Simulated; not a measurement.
# The vacancy V_C in MgB2C2 (Pnnm) at charge +3

One charge state (+3) of a vacancy in MgB2C2 (Pnnm), run in a cell of 80 host atoms with 1 C taken out.

Main program and level: unnamed code; plane-wave PAW DFT, PBEsol; relaxation and single points of a defect supercell at fixed charge in a uniform background.

## Step 1: The structure

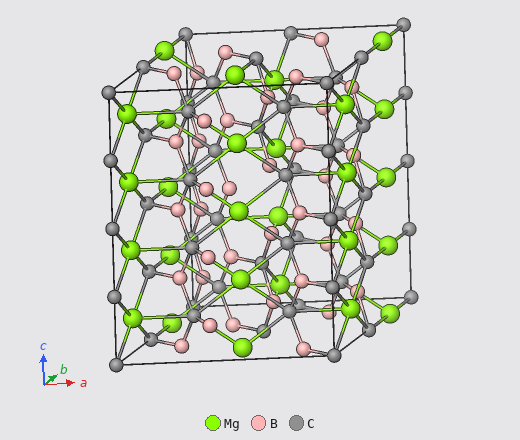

Start, viewed slightly off an axis; magnesium green, boron pink, carbon grey. Some periodic images of atoms are drawn too.

The cell holds 79 atoms: 16 Mg, 32 B and 31 C. Cell: a = 8.529 Å, b = 8.529 Å, c = 11.064 Å, α = 90.0°, β = 90.0°, γ = 65.6°. It derives from MgB2C2 (space group Pnnm). Nearest the centre at fractional (0.497, 0.282, 0.625): B45 at 1.57 Å, B71 at 1.59 Å, B52 at 1.59 Å, Mg44 at 2.33 Å, Mg63 at 2.33 Å, Mg42 at 2.39 Å, C77 at 2.72 Å, C57 at 2.72 Å. The cell carries charge +3.

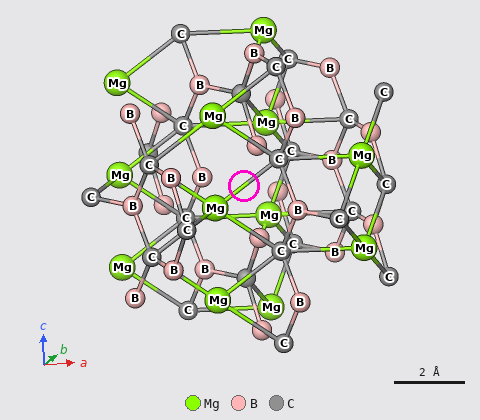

The atoms within 5 Å of the centre. A ring marks the centre wherever it is empty.

As a file:

```xyz
79
Lattice="4.6170 7.1710 0.0000 -4.6170 7.1710 0.0000 0.0000 0.0000 11.0636" Properties=species:S:1:pos:R:3 pbc="T T T"
Mg   -2.3085    3.5855    1.3829
Mg    2.3085    3.5855    1.3829
Mg    0.0000    0.0000    0.0000
Mg    0.0000    7.1710    0.0000
B    -0.5350    5.2320    1.3829
B    -0.5350   12.4030    1.3829
B     0.5350    1.9390    1.3829
B     0.5350    9.1100    1.3829
B    -1.7735    8.8175    0.0000
B     2.8435    8.8175    0.0000
B    -2.8435    5.5245    0.0000
B     1.7735    5.5245    0.0000
C    -0.9958    1.5835    1.3829
C    -0.9958    8.7545    1.3829
C     0.9958    5.5875    1.3829
C     0.9958   12.7585    1.3829
C    -1.3128    5.1690    0.0000
C     3.3043    5.1690    0.0000
C    -3.3043    9.1730    0.0000
C     1.3128    9.1730    0.0000
Mg   -2.3085    3.5855    4.1488
Mg    2.3085    3.5855    4.1488
Mg    0.0000    0.0000    2.7659
Mg    0.0000    7.1710    2.7659
B    -0.5350    5.2320    4.1488
B    -0.5350   12.4030    4.1488
B     0.5350    1.9390    4.1488
B     0.5350    9.1100    4.1488
B    -1.7735    8.8175    2.7659
B     2.8435    8.8175    2.7659
B    -2.8435    5.5245    2.7659
B     1.7735    5.5245    2.7659
C    -0.9958    1.5835    4.1488
C    -0.9958    8.7545    4.1488
C     0.9958    5.5875    4.1488
C     0.9958   12.7585    4.1488
C    -1.3128    5.1690    2.7659
C     3.3043    5.1690    2.7659
C    -3.3043    9.1730    2.7659
C     1.3128    9.1730    2.7659
Mg   -2.3085    3.5855    6.9147
Mg    2.3085    3.5855    6.9147
Mg    0.0000    0.0000    5.5318
Mg    0.0000    7.1710    5.5318
B    -0.5350    5.2320    6.9147
B    -0.5350   12.4030    6.9147
B     0.5350    1.9390    6.9147
B     0.5350    9.1100    6.9147
B    -1.7735    8.8175    5.5318
B     2.8435    8.8175    5.5318
B    -2.8435    5.5245    5.5318
B     1.7735    5.5245    5.5318
C    -0.9958    1.5835    6.9147
C    -0.9958    8.7545    6.9147
C     0.9958   12.7585    6.9147
C    -1.3128    5.1690    5.5318
C     3.3043    5.1690    5.5318
C    -3.3043    9.1730    5.5318
C     1.3128    9.1730    5.5318
Mg   -2.3085    3.5855    9.6806
Mg    2.3085    3.5855    9.6806
Mg    0.0000    0.0000    8.2977
Mg    0.0000    7.1710    8.2977
B    -0.5350    5.2320    9.6806
B    -0.5350   12.4030    9.6806
B     0.5350    1.9390    9.6806
B     0.5350    9.1100    9.6806
B    -1.7735    8.8175    8.2977
B     2.8435    8.8175    8.2977
B    -2.8435    5.5245    8.2977
B     1.7735    5.5245    8.2977
C    -0.9958    1.5835    9.6806
C    -0.9958    8.7545    9.6806
C     0.9958    5.5875    9.6806
C     0.9958   12.7585    9.6806
C    -1.3128    5.1690    8.2977
C     3.3043    5.1690    8.2977
C    -3.3043    9.1730    8.2977
C     1.3128    9.1730    8.2977
```

The host's dielectric constants go in as inputs: (10.49, 6.47, 9.37) for the electrons alone, (15.98, 10.31, 13.23) with the ions, computed on the host (DFPT, PBEsol).

The cell's shortest repeat is 8.5 Å.

Spin is on, and the cell's moment is fixed at 1 μB.

## Step 2: Relaxing the atoms, PBEsol

Each atom starts 0.05 Å or so off its site in a random direction: a symmetric start keeps its symmetry, and would miss off-centre moves and Jahn–Teller distortions. Forces are taken at the zone centre alone. The cell holds 3 electrons fewer than the neutral one, with a uniform background that keeps it neutral on the whole. The electron count is odd, so at least one spin is unpaired; this run locks the moment at 1 μB.

File qp3_M1.relax/input.yaml:

```yaml
crystal:
  lattice:
    - [4.61704896, 7.1710112, 0.0]
    - [-4.61704896, 7.1710112, 0.0]
    - [0.0, 0.0, 2.76589616]
  atoms:
    - { symbol: Mg, position: [0.0, 0.5, 0.5] }
    - { symbol: Mg, position: [0.5, 0.0, 0.5] }
    - { symbol: Mg, position: [0.0, 0.0, 0.0] }
    - { symbol: Mg, position: [0.5, 0.5, 0.0] }
    - { symbol: B, position: [0.30686491, 0.42274145, 0.5] }
    - { symbol: B, position: [0.80686491, 0.92274145, 0.5] }
    - { symbol: B, position: [0.19313509, 0.07725855, 0.5] }
    - { symbol: B, position: [0.69313509, 0.57725855, 0.5] }
    - { symbol: B, position: [0.42274145, 0.80686491, 0.0] }
    - { symbol: B, position: [0.92274145, 0.30686491, 0.0] }
    - { symbol: B, position: [0.07725855, 0.69313509, 0.0] }
    - { symbol: B, position: [0.57725855, 0.19313509, 0.0] }
    - { symbol: C, position: [0.00257364, 0.21824658, 0.5] }
    - { symbol: C, position: [0.50257364, 0.71824658, 0.5] }
    - { symbol: C, position: [0.49742636, 0.28175342, 0.5] }
    - { symbol: C, position: [0.99742636, 0.78175342, 0.5] }
    - { symbol: C, position: [0.21824658, 0.50257364, 0.0] }
    - { symbol: C, position: [0.71824658, 0.00257364, 0.0] }
    - { symbol: C, position: [0.28175342, 0.99742636, 0.0] }
    - { symbol: C, position: [0.78175342, 0.49742636, 0.0] }
  supercell: [1, 1, 4]
  defects: [{ vacancy: 54 }]
total_charge: 3
basis:
  ecutwfc: 420
  xc_grid: 2
hamiltonian:
  xc: pbesol
kpoints:
  mp_grid: { grid: [1, 1, 1] }
magnetization:
  spin_polarized: true
  initial_magnetization: 1
  spin_locking: { lock_magnetization: hard }
scf:
  occupations: { method: fixed }
  max_iter: 60
output:
  forces: true
  charged_corrections:
    epsilon: [10.49, 6.47, 9.37]
    static_epsilon: [15.98, 10.31, 13.23]
relax:
  f_tol: 0.02
  max_steps: 80
  random_displacement: { amplitude: 0.05, seed: 6869 }
checkpoint:
  write: "../qp3_M1.relax.run"
  compress: false
  write_wavefunctions: true
  write_every: 100000
```

Run with:

```sh
dft run input.yaml --threads 4 --pin off --max-ram 6594MiB --backend cpu --events-out ev --progress --plain --runs-dir out
```

Numbers of over 12 decimals in the logs are rounded to 6 here.

The log of the run:

```text
[... repeated set-up lines and file paths are left out, and long positions are rounded to six places ...]
Engine: dft, aarch64-unknown-linux-gnu
Pseudopotentials: kind: paw
Pseudopotential: Mg, paw, valence charge 10, recommended cutoff 420 eV (normal), Mg.paw
Pseudopotential: B, paw, valence charge 3, recommended cutoff 420 eV (normal), B.paw
Pseudopotential: C, paw, valence charge 4, recommended cutoff 420 eV (normal), C.paw
Functional definition: PBEsol
  exchange = pbesol_x
  correlation = pbesol_c
Crystal: 79 atoms, lattice volume = 732.606 Å³
Basis set: ecut = 420 eV, 14317 PW (Γ), exchange–correlation on 120×120×150 points (8 copies of the dense FFT grid, shifted against one another)
Bands: 268, of which v1, the nominal top of the filled ones, is band 189 counted from 1 (188 counted from 0)
Symmetry: 1 space group operations
k-points: 1
Non-local potential: Mg, projectors of the file, l = 0: 3, l = 1: 2, l = 2: 1
Non-local potential: B, projectors of the file, l = 0: 2, l = 1: 2, l = 2: 1
Non-local potential: C, projectors of the file, l = 0: 2, l = 1: 2, l = 2: 1
PAW form: soft (Blöchl's): semilocal exchange-correlation on the pseudo side does not see the compensation charge
PAW frozen core: Mg, regenerated for the run's functional, and the local potential with it (the file was generated under x = pbe(κ = 0.804, μ = 0.219515), c = pbe(β = 0.066725))
PAW frozen core: B, regenerated for the run's functional, and the local potential with it (the file was generated under x = pbe(κ = 0.804, μ = 0.219515), c = pbe(β = 0.066725))
PAW frozen core: C, regenerated for the run's functional, and the local potential with it (the file was generated under x = pbe(κ = 0.804, μ = 0.219515), c = pbe(β = 0.066725))
PAW one-centre angular grid: Mg, 110 points (default); XC on 64 Gauss nodes
PAW one-centre angular grid: B, 110 points (default); XC on 64 Gauss nodes
PAW one-centre angular grid: C, 110 points (default); XC on 64 Gauss nodes
Initial density: superposition of atomic densities (chi_scale 0.1, normalization cell, long waves kept (reshape's long-wave potential 0.14 eV rms))
Starting moments: Σ|m| = 1 μB on 79 of 79 sites
Initial wavefunctions: pseudopotential atomic-orbital guess
Functional: x = pbesol(κ = 0.804, μ = 0.123457), c = pbesol(β = 0.046)
SCF iter   1: F=—  HF=-43193.692758 eV  |F-HF|=—  |Δ(HF+E_count)|=         —  Δρ=5.70e-2 (↑5.67e-2 ↓5.70e-2)  dr2=1.14e2  dr2_m=4.51e-2  M=1.000 μB ∫|m|=1.007 μB  β_m=0.30  ethr=3.10e-3  ⟨swp⟩=5.0  Hψ=1712  notcnv=0  defer=148
preconditioner: auto → Resta (q_TF=auto, 2.442 Å⁻¹)  ε∞=3.8  [insulator: Δε(μ)=0.030 eV  Ē_g=12.987 eV  n_scr=190 (ndim 8)  ℏωp=21.6 eV  f_vac=0.000  ε∞_Penn≈3.8]
spin=Collinear: Resta preconditioning applied to the charge; magnetization (m = ρ↑ − ρ↓) channel mixes plain (no charge-response kernel on spin).
SCF iter   2: F=—  HF=-43171.687693 eV  |F-HF|=—  |Δ(HF+E_count)|=    2.20e1  Δρ=3.63e-2 (↑3.63e-2 ↓3.59e-2)  dr2=4.49e1  dr2_m=1.74e-2  M=1.000 μB ∫|m|=1.022 μB  β_m=0.54  ethr=3.10e-3  ⟨swp⟩=2.0  Hψ=808  notcnv=0  defer=146
SCF iter   3: F=—  HF=-43156.838080 eV  |F-HF|=—  |Δ(HF+E_count)|=    1.48e1  Δρ=8.65e-3 (↑7.57e-3 ↓8.65e-3)  dr2=2.62e0  dr2_m=4.17e-2  M=1.000 μB ∫|m|=1.128 μB  β_m=0.63  ethr=3.10e-3  ⟨swp⟩=4.0  Hψ=1050  notcnv=0  defer=154
SCF iter   4: F=—  HF=-43156.220142 eV  |F-HF|=—  |Δ(HF+E_count)|=   6.18e-1  Δρ=2.88e-3 (↑2.59e-3 ↓2.88e-3)  dr2=4.81e-1  dr2_m=4.16e-3  M=1.000 μB ∫|m|=1.114 μB  β_m=0.65  ethr=6.95e-4  ⟨swp⟩=2.0  Hψ=705  notcnv=0  defer=153
SCF iter   5: F=—  HF=-43156.152768 eV  |F-HF|=—  |Δ(HF+E_count)|=   6.74e-2  Δρ=1.10e-3 (↑1.08e-3 ↓1.10e-3)  dr2=5.92e-2  dr2_m=3.44e-4  M=1.000 μB ∫|m|=1.117 μB  β_m=0.75  ethr=1.28e-4  ⟨swp⟩=2.5  Hψ=593  notcnv=0  defer=155
SCF iter   6: F=—  HF=-43156.156294 eV  |F-HF|=—  |Δ(HF+E_count)|=   3.53e-3  Δρ=4.70e-4 (↑4.21e-4 ↓4.70e-4)  dr2=1.16e-2  dr2_m=4.99e-5  M=1.000 μB ∫|m|=1.120 μB  β_m=0.77  ethr=1.57e-5  ⟨swp⟩=3.0  Hψ=563  notcnv=0  defer=155
SCF iter   7: F=—  HF=-43156.157546 eV  |F-HF|=—  |Δ(HF+E_count)|=   1.25e-3  Δρ=2.17e-4 (↑1.60e-4 ↓2.17e-4)  dr2=1.52e-3  dr2_m=3.45e-5  M=1.000 μB ∫|m|=1.116 μB  β_m=0.79  ethr=3.08e-6  ⟨swp⟩=2.0  Hψ=619  notcnv=0  defer=155
SCF iter   8: F=—  HF=-43156.158141 eV  |F-HF|=—  |Δ(HF+E_count)|=   5.95e-4  Δρ=7.92e-5 (↑5.86e-5 ↓7.92e-5)  dr2=2.66e-4  dr2_m=3.15e-6  M=1.000 μB ∫|m|=1.117 μB  β_m=0.75  ethr=4.04e-7  ⟨swp⟩=2.0  Hψ=736  notcnv=0  defer=154
SCF iter   9: F=—  HF=-43156.158170 eV  |F-HF|=—  |Δ(HF+E_count)|=   2.93e-5  Δρ=3.71e-5 (↑2.12e-5 ↓3.71e-5)  dr2=2.94e-5  dr2_m=1.73e-6  M=1.000 μB ∫|m|=1.116 μB  β_m=0.73  ethr=7.04e-8  ⟨swp⟩=2.0  Hψ=588  notcnv=0  defer=155
SCF iter  10: F=—  HF=-43156.158179 eV  |F-HF|=—  |Δ(HF+E_count)|=   8.68e-6  Δρ=7.73e-6 (↑6.90e-6 ↓7.73e-6)  dr2=1.68e-6  dr2_m=3.79e-8  M=1.000 μB ∫|m|=1.116 μB  β_m=0.76  ethr=2.65e-9  ⟨swp⟩=3.0  Hψ=1231  notcnv=0
SCF iter  11: F=-43156.158180 eV  HF=-43156.158180 eV  |F-HF|=1.32e-9  |Δ(HF+E_count)|=   1.19e-6  Δρ=3.71e-6 (↑2.46e-6 ↓3.71e-6)  dr2=2.96e-7  dr2_m=1.55e-8  M=1.000 μB ∫|m|=1.116 μB  ethr=4.47e-10  ⟨swp⟩=3.0  Hψ=948  notcnv=0
SCF 1 converged in 11 iterations: F = -43156.158180 eV  dr2 = 2.96e-7
  greatest PAW one-centre occupation: 1.000 electrons in one spin orbital (limit 2), on the Mg atom at site 41 (counted from 0), in its partial waves of l = 0
relax step   1: F+E_penalty+E_count = -43156.15817971 eV  Δ(F+E_penalty+E_count) = +0.000e0 eV  max|allowed force component| = 2.368e0 eV/Å  Δτ_max = 0.0000 Å  (11 SCF iters, dr2 threshold 1.00e-5 eV, accepted)
[... the SCF cycles and remarks between the steps are left out from here to the last step ...]
relax step   2: F+E_penalty+E_count = -43158.41286979 eV  Δ(F+E_penalty+E_count) = -2.255e0 eV  max|allowed force component| = 1.431e0 eV/Å  Δτ_max = 0.1033 Å  (5 SCF iters, dr2 threshold 1.00e-4 eV, accepted)
relax step   3: F+E_penalty+E_count = -43159.13148131 eV  Δ(F+E_penalty+E_count) = -7.186e-1 eV  max|allowed force component| = 3.481e-1 eV/Å  Δτ_max = 0.2000 Å  (5 SCF iters, dr2 threshold 1.00e-4 eV, accepted)
relax step   4: F+E_penalty+E_count = -43159.11664091 eV  Δ(F+E_penalty+E_count) = +1.484e-2 eV  max|allowed force component| = 4.455e-1 eV/Å  Δτ_max = 0.1487 Å  (6 SCF iters, dr2 threshold 7.57e-6 eV, rejected (line search))
relax step   5: F+E_penalty+E_count = -43159.20864009 eV  Δ(F+E_penalty+E_count) = -7.716e-2 eV  max|allowed force component| = 1.467e-1 eV/Å  Δτ_max = 0.0744 Å  (8 SCF iters, accepted)
relax step   6: F+E_penalty+E_count = -43159.21340266 eV  Δ(F+E_penalty+E_count) = -4.763e-3 eV  max|allowed force component| = 1.173e-1 eV/Å  Δτ_max = 0.0330 Å  (6 SCF iters, dr2 threshold 1.34e-6 eV, accepted)
relax step   7: F+E_penalty+E_count = -43159.21820622 eV  Δ(F+E_penalty+E_count) = -4.804e-3 eV  max|allowed force component| = 3.133e-2 eV/Å  Δτ_max = 0.0156 Å  (5 SCF iters, dr2 threshold 2.44e-6 eV, accepted)
SCF iter   1: F=—  HF=-43159.219023 eV  |F-HF|=—  |Δ(HF+E_count)|=         —  Δρ=2.68e-4 (↑2.60e-4 ↓2.68e-4)  dr2=1.74e-3  dr2_m=4.29e-6  M=1.000 μB ∫|m|=1.130 μB  β_m=0.30  ethr=3.43e-6  ⟨swp⟩=5.0  Hψ=923  notcnv=0  defer=155
SCF iter   2: F=—  HF=-43159.218703 eV  |F-HF|=—  |Δ(HF+E_count)|=   3.20e-4  Δρ=1.88e-4 (↑1.82e-4 ↓1.88e-4)  dr2=7.76e-4  dr2_m=2.20e-6  M=1.000 μB ∫|m|=1.130 μB  β_m=0.61  ethr=4.62e-7  ⟨swp⟩=1.0  Hψ=552  notcnv=0  defer=150
SCF iter   3: F=—  HF=-43159.218477 eV  |F-HF|=—  |Δ(HF+E_count)|=   2.27e-4  Δρ=2.15e-5 (↑2.08e-5 ↓2.15e-5)  dr2=8.95e-6  dr2_m=4.18e-8  M=1.000 μB ∫|m|=1.130 μB  β_m=0.66  ethr=2.06e-7  ⟨swp⟩=2.0  Hψ=725  notcnv=0  defer=146
SCF iter   4: F=—  HF=-43159.218673 eV  |F-HF|=—  |Δ(HF+E_count)|=   1.97e-4  Δρ=6.64e-6 (↑6.48e-6 ↓6.64e-6)  dr2=9.66e-7  dr2_m=3.70e-9  M=1.000 μB ∫|m|=1.130 μB  β_m=0.77  ethr=2.37e-9  ⟨swp⟩=2.0  Hψ=729  notcnv=0  defer=146
SCF iter   5: F=—  HF=-43159.218673 eV  |F-HF|=—  |Δ(HF+E_count)|=   1.76e-7  Δρ=1.80e-6 (↑1.67e-6 ↓1.80e-6)  dr2=1.34e-7  dr2_m=4.23e-10  M=1.000 μB ∫|m|=1.130 μB  β_m=0.77  ethr=2.56e-10  ⟨swp⟩=2.0  Hψ=725  notcnv=0  defer=146
SCF iter   6: F=-43159.218673 eV  HF=-43159.218673 eV  |F-HF|=4.00e-10  |Δ(HF+E_count)|=   2.79e-9  Δρ=5.27e-7 (↑5.10e-7 ↓5.27e-7)  dr2=9.38e-9  dr2_m=2.11e-11  M=1.000 μB ∫|m|=1.130 μB  ethr=2.65e-11  ⟨swp⟩=3.0  Hψ=1258  notcnv=0
SCF 8 converged in 6 iterations: F = -43159.218673 eV  dr2 = 9.38e-9
relax step   8: F+E_penalty+E_count = -43159.21867332 eV  Δ(F+E_penalty+E_count) = -4.671e-4 eV  max|allowed force component| = 1.792e-2 eV/Å  Δτ_max = 0.0049 Å  (6 SCF iters, accepted)
NSCF: frozen V_eff on 1 k-points
the band table was solved once a step of the walk had ended and its energy, with any forces and stress, was formed, with the checks that follow a solve (2543 applications of the Hamiltonian). They found nothing against the state; [...]
SCF converged after 6 iterations
Stability checked in part: among states of this total moment the steps that led to this state did not find it unstable. No probe was made; neither looks for a lower state of another moment (fixed_total_moment; see scf.lower_state_search)
Magnetization: 1.0000 μB (189.0000 up, 188.0000 down)
Absolute magnetization: 1.1340 μB (∫|ρ↑−ρ↓|, with the PAW one-centre terms)
Spin contamination: 0.0006 ħ² per cell (⟨S²⟩ above its minimum at these occupations)
Per-site moments (μB) at R_I (Å): [(-0.000396723, 0.948759), (-0.000413688, 0.952013), (-0.000407325, 0.947608), [... 76 left out ...]
Free energy (F): -43159.218673 eV
Harris-Foulkes:  -43159.218673 eV  (|F-HF|=4.00e-10)
Internal energy: -43159.218673 eV  (E = F + TS)
E sigma→0 (E₀):  -43159.218673 eV
Fermi energy:    7.659510 (↑ 7.659510, ↓ 7.587094) eV
--- Per-component energies (eV) ---
  E_band       = -4926.488500
  E_kinetic    = 5541.325804
  E_local      = -30323.047304  (includes V_loc(G=0)·N_el)
  E_nonlocal   = 2741.923033
  E_hartree    = 10728.876019
  E_xc         = -2953.045322
  E_vxc        = -3643.445776  (∫ρ·V_xc dr)
  E_paw        = -9857.137476  (= ΣΔE_a)
  E_vpaw       = -700.996911  (= ΣTr[D̂ρ^β])
  E_aug_tail   = 0.000118  (compensation charges beyond the density's cutoff)
  E_ewald      = -19040.180207
  E_core_change = 2.066662  (= ΣΔE_core)
  E_smearing   = -0.000000  (= −TS)
  E_closure    = -0.000000  (closes the sum)
  E_deformation_potential = 49.303281  (in the stress; not in F)
  Σ components = -43159.218673   (vs F -43159.218673, Δ=0.00e0)
--- Forces (eV/Å), atoms counted from 1 ---
  atom   1  Mg    -0.00257592    -0.00089491     0.00224102
  atom   2  Mg    -0.00014581     0.00397466     0.00248822
  [... 39 atoms left out ...]
  atom  42  Mg    -0.00108976     0.00362826     0.00173689
  [... 1 atom left out ...]
  atom  44  Mg     0.00395529    -0.00401193     0.00030159
  atom  45  B      0.00242908    -0.00635067    -0.00224572
  [... 6 atoms left out ...]
  atom  52  B      0.00181445     0.00413472    -0.00501293
  [... 3 atoms left out ...]
  atom  56  C     -0.01492592    -0.00362535     0.00743540
  atom  57  C      0.00022634    -0.00258383     0.00364384
  [... 5 atoms left out ...]
  atom  63  Mg     0.00413563    -0.00213037     0.00038734
  [... 7 atoms left out ...]
  atom  71  B      0.00362858    -0.00073393     0.00231015
  [... 4 atoms left out ...]
  atom  76  C     -0.00871715    -0.00250476    -0.00027277
  atom  77  C      0.00239196    -0.00218631     0.00688002
  [... 2 atoms left out ...]
  max |Σ_I F_I| component: 3.65e-5 eV/Å
--- Charged-cell corrections in eV (Makov–Payne, q = +3.000 e, ε = [15.980, 10.310, 13.230]) ---
  F (periodic)     = -43159.218673  (uncorrected; the corrections below are reported, never added to it)
  E_corr1          = +1.536103  (monopole, q²α_M/2ε̄L, of the cell on which ε is isotropic)
  F Makov-Payne    = -43157.682571  (F + E_corr1; no measured alignment; for a localised charge, not one spread in a band: unchecked)
  no potential alignment in this run, which stands beside a crystal: run the host's input off dft write-host-input, and read the two finished runs by dft place-levels (neither reads a slab, a wire or a sheet, whose cell leaves a vacuum)
--- Band table (eV) ---
  k-point 0 ↑: bands = ["-66.9951", "-66.8431", "-66.8182", "-66.8147", [... 260 left out ...] "16.9907", "17.0542", "17.1508", "17.2743"]
  k-point 0 ↓: bands = ["-66.9954", "-66.8435", "-66.8186", "-66.8150", [... 260 left out ...] "17.0015", "17.0695", "17.1645", "17.2858"]
--- Relaxed structure (8 steps of the walk, 7 accepted, 0 SCFs on fresh bases) ---
  F+E_penalty+E_count = -43159.21867332 eV   max|allowed force component| = 1.792e-2 eV/Å
  atoms:
    - { symbol: Mg, position: [-0.001385, 0.500735, 0.124715] }
    - { symbol: Mg, position: [0.500281, 0.000720, 0.124707] }
    [... 39 atoms left out ...]
    - { symbol: Mg, position: [0.498821, 0.005719, 0.624716] }
    [... 1 atom left out ...]
    - { symbol: Mg, position: [0.497215, 0.500848, 0.499367] }
    - { symbol: B, position: [0.295742, 0.434458, 0.624759] }
    [... 6 atoms left out ...]
    - { symbol: B, position: [0.590719, 0.186521, 0.482756] }
    [... 3 atoms left out ...]
    - { symbol: C, position: [0.221116, 0.499834, 0.499942] }
    - { symbol: C, position: [0.719085, 0.005452, 0.500896] }
    [... 5 atoms left out ...]
    - { symbol: Mg, position: [0.497129, 0.500895, 0.750104] }
    [... 7 atoms left out ...]
    - { symbol: B, position: [0.590743, 0.186593, 0.766756] }
    [... 4 atoms left out ...]
    - { symbol: C, position: [0.221050, 0.499859, 0.749552] }
    - { symbol: C, position: [0.719064, 0.005512, 0.748576] }
    [... 2 atoms left out ...]
```

Wall time 51 s (4 threads of Arm Neoverse V2, shared host); peak memory 1.4 GiB.

(Continued in part 2 of 3.)

[Logs are printed without paths, hosts, clocks, repeated set-up lines and the standing remarks that a program may print on its own settings, such as how far it seeks lower states.]

[Hosts, paths, dates, database ids (printed as entryN), source tags and the programs' standing remarks are cut or masked in the printed files.]

[A defect's name tells the site on which it was built; relaxed atoms can leave that site.]

[For some hosts the program warned that the k-mesh of the response run may be too coarse for force constants and the static dielectric constant; such warnings are not shown here.]
